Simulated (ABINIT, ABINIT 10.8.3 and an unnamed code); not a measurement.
# CaZnC2O6 (R-3): one GW calculation in two programs

Aim: repeat a many-body step on CaZnC2O6 (R-3) in a second program.

Method: LDA and many-body steps on it, plane waves, in ABINIT 10.8.3 and the unnamed code.

## 1. The structure

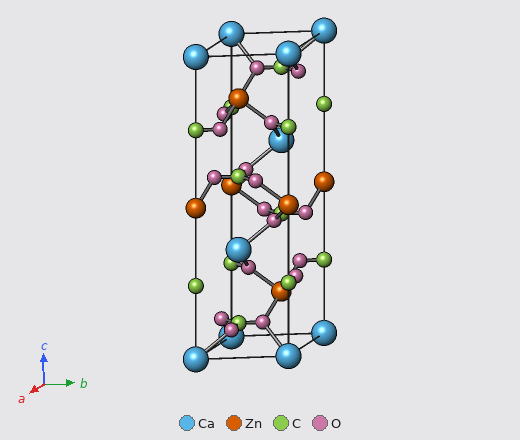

Start, viewed slightly off an axis; calcium blue, zinc orange, carbon green, oxygen pink. This picture shows the conventional cell, with its axes. Bonds to atoms that aren't drawn are left out. Some periodic images of atoms are drawn too.

Structure file:

```cif
data_structure
_symmetry_space_group_name_H-M 'P 1'
_symmetry_Int_Tables_number 1
_cell_length_a 6.1262
_cell_length_b 6.1262
_cell_length_c 6.1262
_cell_angle_alpha 46.800
_cell_angle_beta 46.800
_cell_angle_gamma 46.800
_cell_volume 111.64
loop_
_atom_site_label
_atom_site_type_symbol
_atom_site_fract_x
_atom_site_fract_y
_atom_site_fract_z
_atom_site_occupancy
Ca1 Ca 0.00000 0.00000 0.00000 1
Zn2 Zn 0.50000 0.50000 0.50000 1
C3 C 0.24254 0.24254 0.24254 1
C4 C 0.75746 0.75746 0.75746 1
O5 O 0.49475 0.96409 0.27357 1
O6 O 0.96409 0.27357 0.49475 1
O7 O 0.27357 0.49475 0.96409 1
O8 O 0.50525 0.03591 0.72643 1
O9 O 0.03591 0.72643 0.50525 1
O10 O 0.72643 0.50525 0.03591 1
```

The cell and positions are those that the Materials Project relaxed with its own functionals (PBE, PBE+U or r2SCAN), kept fixed.

## 2. Empty states on the mesh, 2×2×2 mesh, 238 bands

This step: ABINIT 10.8.3; DFT, LDA, plane waves, norm-conserving pseudopotentials.

The sums over transitions need many empty states on a uniform mesh; this step solves for them.

Input file run.abi:

```
acell 3*1.0 Angstrom
rprim 
  2.433014964130 1.404701844483 5.444039263300
  -2.433014964130 1.404701844483 5.444039263300
  0.000000000000 -2.809403688966 5.444039263300
ntypat 4
znucl 20 30 6 8
natom 10
typat 1 2 3 3 4 4 4 4 4 4
xred 
  0.000000000000 0.000000000000 0.000000000000
  0.500000000000 0.500000000000 0.500000000000
  0.242541000000 0.242541000000 0.242541000000
  0.757459000000 0.757459000000 0.757459000000
  0.494747000000 0.964090000000 0.273567000000
  0.964090000000 0.273567000000 0.494747000000
  0.273567000000 0.494747000000 0.964090000000
  0.505253000000 0.035910000000 0.726433000000
  0.035910000000 0.726433000000 0.505253000000
  0.726433000000 0.505253000000 0.035910000000
pp_dirpath "pseudos"
pseudos "Ca.upf, Zn.upf, C.upf, O.upf"
ecut 37
ngkpt 2 2 2
nshiftk 1
shiftk 0 0 0
kptopt 1
chksymbreak 0
iscf -2
irdden 1
istwfk *1
nband 238
nbdbuf 20
tolwfr 1e-09
nstep 60
prtvol 0
indata_prefix "in"
outdata_prefix "out"
tmpdata_prefix "tmp"
```

Command:

```
OMP_NUM_THREADS=1 mpirun -n 4 abinit run.abi > log
```

Numbers of over 12 decimals in the logs are rounded to 6 here.

Log:

```text
.Version 10.8.3 of ABINIT. v10.8.2 released Aug 2026.

 Symmetries : space group R-3 (#148); Bravais hR (rhombohedral)
[... echo of the input left out ...]
== DATASET  1 ==================================================================
-   mpi_nproc: 4, omp_nthreads: 1 (-1 if OMP is not activated)

--- !DatasetInfo
iteration_state: {dtset: 1, }
dimensions: {natom: 10, nkpt: 4, mband: 238, nsppol: 1, nspinor: 1, nspden: 1, mpw: 8140, }
cutoff_energies: {ecut:  37.0, pawecutdg:  -1.0, }
[...]
2.76179    2.76179    2.76978    2.77543    2.77543    2.79991    2.79991    2.80583
   2.81738    2.81738    2.86559    2.86559    2.87124    2.87124    2.90330    2.91080
   2.92840    2.92844    2.95779    2.96162    2.99547    3.00881
 prteigrs : prtvol=0 or 1, do not print more k-points.

== END DATASET(S) ==============================================================
================================================================================

 -outvars: echo values of variables after computation  --------
            nband         238
             nkpt           4
          spgroup         148
 [... the other variables as echoed above ...]

 Calculation completed.
```

Run time: 2.5 min. Hardware: 4 MPI ranks of Arm Neoverse N1, shared host; peak memory 0.57 GiB.

Numbers from this step:

```
gap                                                           : 3.804 eV
k of the valence top                                          : 0.5, 0, 0
k of the conduction bottom                                    : 0.5, 0.5, 0.5
least direct gap                                              : 4.850 eV
k points computed                                             : 4
lowest point of the top converged band, above the valence top : 72.9167 eV
```

On this mesh the gap is 3.804 eV.

The density comes from a self-consistent run that is not shown.

## 3. Screening, 2×2×2 mesh, 110 bands, screening to 114.3 eV

The RPA dielectric matrix is built and inverted for each q.

This step: RPA screening on LDA, plane waves, norm-conserving pseudopotentials.

run.abi: that of step 2 with these lines changed.

```diff
@@ -28,10 +28,11 @@
 chksymbreak 0
-iscf -2
-irdden 1
 istwfk *1
-nband 238
-nbdbuf 20
-tolwfr 1e-09
-nstep 60
-prtvol 0
+occopt 1
+irdwfk 1
+optdriver 3
+nband 110
+ecuteps 4.2
+inclvkb 2
+awtr 1
+symchi 1
 indata_prefix "in"
```

Log:

```text
.Version 10.8.3 of ABINIT. v10.8.2 released Aug 2026.

 Symmetries : space group R-3 (#148); Bravais hR (rhombohedral)
[... echo of the input left out ...]
== DATASET  1 ==================================================================
-   mpi_nproc: 4, omp_nthreads: 1 (-1 if OMP is not activated)

--- !DatasetInfo
iteration_state: {dtset: 1, }
dimensions: {natom: 10, nkpt: 4, mband: 110, nsppol: 1, nspinor: 1, nspden: 1, mpw: 8140, }
cutoff_energies: {ecut:  37.0, pawecutdg:  -1.0, }
electrons: {nelect:   7.40000000E+01, charge:   0.00000000E+00, occopt:   1.00000000E+00, tsmear:   1.00000000E-02, }

 SCREENING: Calculation of the susceptibility and dielectric matrices

 Based on a program developped by R.W. Godby, V. Olevano, G. Onida, and L. Reining.
 Incorporated in ABINIT by V. Olevano, G.-M. Rignanese, and M. Torrent.
.Using double precision arithmetic ; gwpc =  8

[... cell and pseudopotentials left out ...]
--------------------------------------------------------------------------------

 ==== K-mesh for the wavefunctions ====
 Number of points in the irreducible wedge :     4
[... list of points left out ...]
 Together with  6 symmetry operations and time-reversal symmetry
 yields     8 points in the full Brillouin Zone.

 ==== Q-mesh for the screening function ====
 Number of points in the irreducible wedge :     4
[... list of points left out ...]
 Together with  6 symmetry operations and time-reversal symmetry
 yields     8 points in the full Brillouin Zone.

 setmesh: FFT mesh size selected  =    45x   45x   45
          total number of points  =        91125

 vcoul_init : cutoff-mode = AUXILIARY_FUNCTION
 q-points for optical limit:   1
     1)      0.000010    0.000020    0.000030

- screening: taking advantage of time-reversal symmetry
- Maximum band index for partially occupied states nbvw = 37
- Remaining bands to be divided among processors   nbcw = 73
- Number of bands treated by each node ~18

 Number of electrons calculated from density =   74.0000; Expected =   74.0000
 average of density, n =  0.098228
 r_s =    1.3445
 omega_plasma =   30.2324 [eV]

 calculating chi0 at frequencies [eV] :
  1    0.000000E+00    0.000000E+00
  2    0.000000E+00    3.023239E+01

--------------------------------------------------------------------------------
  q-point number  1        q = ( 0.000000, 0.000000, 0.000000) [r.l.u.]
--------------------------------------------------------------------------------
[... chi0 elements left out ...]
 For q-point:  0.000010 0.000020 0.000030
  dielectric constant =   2.9539
  dielectric constant without local fields =   3.2701

  Average fulfillment of the sum rule on Im[epsilon] for q-point    1 :     34.66  [%]
[... wings left out ...]
  q-point number  2        q = ( 0.500000, 0.000000, 0.000000) [r.l.u.]
--------------------------------------------------------------------------------
[... chi0 elements left out ...]
  Average fulfillment of the sum rule on Im[epsilon] for q-point    2 :     40.11  [%]

 [... 2 further q-points ...]
```

It took 1.7 min on 4 MPI ranks; peak memory 2 GiB; 6.9 min of CPU time.

Numbers from this step:

```
ε∞ with local fields, on this mesh, along the program's q direction : 2.954
the same without local fields                                       : 3.270
plasma frequency                                                    : 30.23 eV
plane waves in the screening matrix                                 : 309
```

Local fields lower ε∞ by 10 %. On a Γ-centred mesh this coarse the value itself is usually too large, while a short band sum pulls it down.

## 4. ABINIT, norm-conserving, Godby-Needs plasmon pole

The self-energy is evaluated for the states that the input lists, and the levels follow from it, in one-shot runs by the linearised quasiparticle equation.

This step: G0W0 on LDA, plane waves, norm-conserving pseudopotentials.

run.abi: that of step 3 with these lines changed.

```diff
@@ -31,8 +31,19 @@
 irdwfk 1
-optdriver 3
+optdriver 4
 nband 110
+gwcalctyp 0
+ecutsigx 37
+symsigma 1
+nkptgw 3
+kptgw 
+  0.5000000000 0.0000000000 0.0000000000
+  0.5000000000 0.5000000000 0.5000000000
+  0.0000000000 0.0000000000 0.0000000000
+bdgw 
+  36 39
+  36 39
+  35 39
 ecuteps 4.2
-inclvkb 2
-awtr 1
-symchi 1
+irdscr 1
+ppmodel 1
 indata_prefix "in"
```

Log:

```text
.Version 10.8.3 of ABINIT. v10.8.2 released Aug 2026.

 Symmetries : space group R-3 (#148); Bravais hR (rhombohedral)
[... echo of the input left out ...]
== DATASET  1 ==================================================================
-   mpi_nproc: 4, omp_nthreads: 1 (-1 if OMP is not activated)

--- !DatasetInfo
iteration_state: {dtset: 1, }
dimensions: {natom: 10, nkpt: 4, mband: 110, nsppol: 1, nspinor: 1, nspden: 1, mpw: 8140, }
cutoff_energies: {ecut:  37.0, pawecutdg:  -1.0, }
electrons: {nelect:   7.40000000E+01, charge:   0.00000000E+00, occopt:   1.00000000E+00, tsmear:   1.00000000E-02, }

 SIGMA: Calculation of the GW corrections

 Based on a program developped by R.W. Godby, V. Olevano, G. Onida, and L. Reining.
 Incorporated in ABINIT by V. Olevano, G.-M. Rignanese, and M. Torrent.
.Using double precision arithmetic ; gwpc =  8

[... cell and pseudopotentials left out ...]
--------------------------------------------------------------------------------

 ==== K-mesh for the wavefunctions ====
 Number of points in the irreducible wedge :     4
[... list of points left out ...]
 Together with  6 symmetry operations and time-reversal symmetry
 yields     8 points in the full Brillouin Zone.

 ==== Q-mesh for screening function ====
 Number of points in the irreducible wedge :     4
[... list of points left out ...]
 Together with  6 symmetry operations and time-reversal symmetry
 yields     8 points in the full Brillouin Zone.

 vcoul_init : cutoff-mode = AUXILIARY_FUNCTION
 q-points for optical limit:   1
     1)      0.000010    0.000020    0.000030
 setmesh: FFT mesh size selected  =    64x   64x   64
          total number of points  =       262144

 Number of electrons calculated from density =   74.0000; Expected =   74.0000
 average of density, n =  0.098228
 r_s =    1.3445
 omega_plasma =   30.2324 [eV]

 === KS Band Gaps ===
  >>>> For spin  1
   Minimum direct gap =   4.8496 [eV], located at k-point      :   0.5000  0.5000  0.5000
   Fundamental gap    =   3.8039 [eV], Top of valence bands at :   0.5000  0.0000  0.0000
                                       Bottom of conduction at :   0.5000  0.5000  0.5000
 SIGMA fundamental parameters:
 PLASMON POLE MODEL  1
 number of plane-waves for SigmaX                 8081
 number of plane-waves for SigmaC and W            309
 number of plane-waves for wavefunctions          8081
 number of bands                                   110
 number of independent spin polarizations            1
 number of spinorial components                      1
 number of k-points in IBZ                           4
 number of q-points in IBZ                           4
 number of symmetry operations                       6
 number of k-points in BZ                            8
 number of q-points in BZ                            8
 number of frequencies for dSigma/dE                 9
 frequency step for dSigma/dE [eV]                0.25
 number of omega for Sigma on real axis              0
 max omega for Sigma on real axis  [eV]           0.00
 zcut for avoiding poles [eV]                     0.10

 EPSILON^-1 parameters (SCR file):
 dimension of the eps^-1 matrix on file            309
 dimension of the eps^-1 matrix used               309
 number of plane-waves for wavefunctions          8081
 number of bands                                   110
 number of q-points in IBZ                           4
 number of frequencies                               2
 number of real frequencies                          1
 number of imag frequencies                          1

 matrix elements of self-energy operator (all in [eV])

 Perturbative Calculation

--- !SelfEnergy_ee
iteration_state: {dtset: 1, }
kpoint     : [   0.500,    0.000,    0.000, ]
spin       : 1
KS_gap     :    5.021
QP_gap     :    8.316
Delta_QP_KS:    3.294
data: !SigmaeeData |
     Band     E0 <VxcDFT>   SigX SigC(E0)      Z dSigC/dE  Sig(E)    E-E0       E
       36   1.702 -19.684 -25.006   4.733   0.809  -0.236 -20.161  -0.476   1.225
       37   2.236 -21.296 -26.816   4.864   0.810  -0.234 -21.828  -0.531   1.704
       38   7.257 -15.772  -9.754  -2.713   0.836  -0.196 -13.010   2.763  10.020
       39   7.609 -16.698 -10.791  -2.644   0.831  -0.203 -13.986   2.712  10.321

--- !SelfEnergy_ee
iteration_state: {dtset: 1, }
kpoint     : [   0.500,    0.500,    0.500, ]
spin       : 1
KS_gap     :    4.850
QP_gap     :    7.935
Delta_QP_KS:    3.085
data: !SigmaeeData |
     Band     E0 <VxcDFT>   SigX SigC(E0)      Z dSigC/dE  Sig(E)    E-E0       E
       36   1.190 -22.830 -28.193   4.556   0.813  -0.229 -23.487  -0.656   0.534
       37   1.190 -22.830 -28.193   4.556   0.813  -0.229 -23.487  -0.656   0.534
[...]
--- !SelfEnergy_ee
iteration_state: {dtset: 1, }
kpoint     : [   0.000,    0.000,    0.000, ]
spin       : 1
KS_gap     :    4.892
QP_gap     :    7.839
Delta_QP_KS:    2.947
data: !SigmaeeData |
     Band     E0 <VxcDFT>   SigX SigC(E0)      Z dSigC/dE  Sig(E)    E-E0       E
[...]
37   1.457 -19.250 -24.705   4.741   0.809  -0.236 -19.828  -0.578   0.879
       38   6.349 -15.288  -9.771  -2.722   0.848  -0.179 -12.918   2.370   8.719
       39   7.290 -16.269 -10.633  -2.449   0.830  -0.205 -13.623   2.646   9.936

== END DATASET(S) ==============================================================
================================================================================

 -outvars: echo values of variables after computation  --------
           etotal      0.0000000000E+00
            nband         110
             nkpt           4
          spgroup         148
 [... the other variables as echoed above ...]

 Calculation completed.
```

The job ended after 29 s (4 MPI ranks; peak memory 1.4 GiB; 1.9 min of CPU time).

Numbers from this step:

- G0W0 gap on the points computed: 6.765 eV
- starting gap on the mesh: 3.804 eV
- k of the valence top: 0.5, 0, 0
- k of the conduction bottom: 0.5, 0.5, 0.5
- Z at the valence top: 0.81
- Z at the conduction bottom: 0.848
- least direct G0W0 gap on the computed points: 7.84 eV

The gap on the mesh goes from 3.80 eV to 6.76 eV, a correction of +2.96 eV.

## 5. Screening, 2×2×2 mesh, 110 bands, screening to 114.3 eV

This step: RPA screening on LDA, plane waves, norm-conserving pseudopotentials.

run.abi: that of step 4 with these lines changed.

```diff
@@ -31,19 +31,14 @@
 irdwfk 1
-optdriver 4
+optdriver 3
 nband 110
-gwcalctyp 0
-ecutsigx 37
-symsigma 1
-nkptgw 3
-kptgw 
-  0.5000000000 0.0000000000 0.0000000000
-  0.5000000000 0.5000000000 0.5000000000
-  0.0000000000 0.0000000000 0.0000000000
-bdgw 
-  36 39
-  36 39
-  35 39
 ecuteps 4.2
-irdscr 1
-ppmodel 1
+inclvkb 2
+awtr 1
+symchi 1
+gwcalctyp 2
+nfreqre 16
+freqremax 40 eV
+nfreqim 8
+spmeth 1
+nomegasf 120
 indata_prefix "in"
```

Log:

```text
.Version 10.8.3 of ABINIT. v10.8.2 released Aug 2026.

 Symmetries : space group R-3 (#148); Bravais hR (rhombohedral)
[... echo of the input left out ...]
== DATASET  1 ==================================================================
-   mpi_nproc: 4, omp_nthreads: 1 (-1 if OMP is not activated)

--- !DatasetInfo
iteration_state: {dtset: 1, }
dimensions: {natom: 10, nkpt: 4, mband: 110, nsppol: 1, nspinor: 1, nspden: 1, mpw: 8140, }
cutoff_energies: {ecut:  37.0, pawecutdg:  -1.0, }
electrons: {nelect:   7.40000000E+01, charge:   0.00000000E+00, occopt:   1.00000000E+00, tsmear:   1.00000000E-02, }

 SCREENING: Calculation of the susceptibility and dielectric matrices

 Based on a program developped by R.W. Godby, V. Olevano, G. Onida, and L. Reining.
 Incorporated in ABINIT by V. Olevano, G.-M. Rignanese, and M. Torrent.
.Using double precision arithmetic ; gwpc =  8

[... cell and pseudopotentials left out ...]
--------------------------------------------------------------------------------

 ==== K-mesh for the wavefunctions ====
 Number of points in the irreducible wedge :     4
[... list of points left out ...]
 Together with  6 symmetry operations and time-reversal symmetry
 yields     8 points in the full Brillouin Zone.

 ==== Q-mesh for the screening function ====
 Number of points in the irreducible wedge :     4
[... list of points left out ...]
 Together with  6 symmetry operations and time-reversal symmetry
 yields     8 points in the full Brillouin Zone.

 setmesh: FFT mesh size selected  =    45x   45x   45
          total number of points  =        91125

 vcoul_init : cutoff-mode = AUXILIARY_FUNCTION
 q-points for optical limit:   1
     1)      0.000010    0.000020    0.000030

- screening: taking advantage of time-reversal symmetry
- Maximum band index for partially occupied states nbvw = 37
- Remaining bands to be divided among processors   nbcw = 73
- Number of bands treated by each node ~18

 Number of electrons calculated from density =   74.0000; Expected =   74.0000
 average of density, n =  0.098228
 r_s =    1.3445
 omega_plasma =   30.2324 [eV]

 calculating chi0 at frequencies [eV] :
  1    0.000000E+00    0.000000E+00
  2    2.666667E+00    0.000000E+00
  3    5.333333E+00    0.000000E+00
[...]
23    0.000000E+00    7.699663E+01
 24    0.000000E+00    1.084121E+02

--------------------------------------------------------------------------------
  q-point number  1        q = ( 0.000000, 0.000000, 0.000000) [r.l.u.]
--------------------------------------------------------------------------------
[... chi0 elements left out ...]
  [... further frequencies ...]

 No. of calculated frequencies >  15, stop printing
 For q-point:  0.000010 0.000020 0.000030
  dielectric constant =   2.9675
  dielectric constant without local fields =   3.2874

  Average fulfillment of the sum rule on Im[epsilon] for q-point    1 :     34.66  [%]
[... wings left out ...]
  q-point number  2        q = ( 0.500000, 0.000000, 0.000000) [r.l.u.]
--------------------------------------------------------------------------------
[... chi0 elements left out ...]
  [... further frequencies ...]

 No. of calculated frequencies >  15, stop printing
  Average fulfillment of the sum rule on Im[epsilon] for q-point    2 :     40.11  [%]

 [... 2 further q-points ...]
```

Wall time 2 min (4 MPI ranks); peak memory 2.7 GiB; 8 min of CPU time.

This step gave:

| Quantity | Value |
| --- | --- |
| ε∞ with local fields, on this mesh, along the program's q direction | 2.967 |
| the same without local fields | 3.287 |
| plasma frequency | 30.23 eV |
| plane waves in the screening matrix | 309 |

[end of part 1 of 3]

[Paths, hosts, dates, memory and timing lines, banners, echoed tables and standing remarks are left out of the program output.]

[Logs are printed without paths, hosts, clocks, repeated set-up lines and the standing remarks that a program may print on its own settings, such as how far it seeks lower states.]

[Runs of the session that timed out or met a known fault of the program may be left out.]

[Hosts, paths, dates, database ids (printed as entryN), source tags and the programs' standing remarks are cut or masked in the printed files.]

[G0W0 gaps are taken among the corrected bands and points alone; a level outside them can change the order at an edge.]

[Where the unnamed code stands beside ABINIT at settings called matched, ABINIT's density can come from a denser mesh and the files from another edition; pairs whose starting gaps differed by over 0.03 eV were left out, so agreement reads better than it is.]
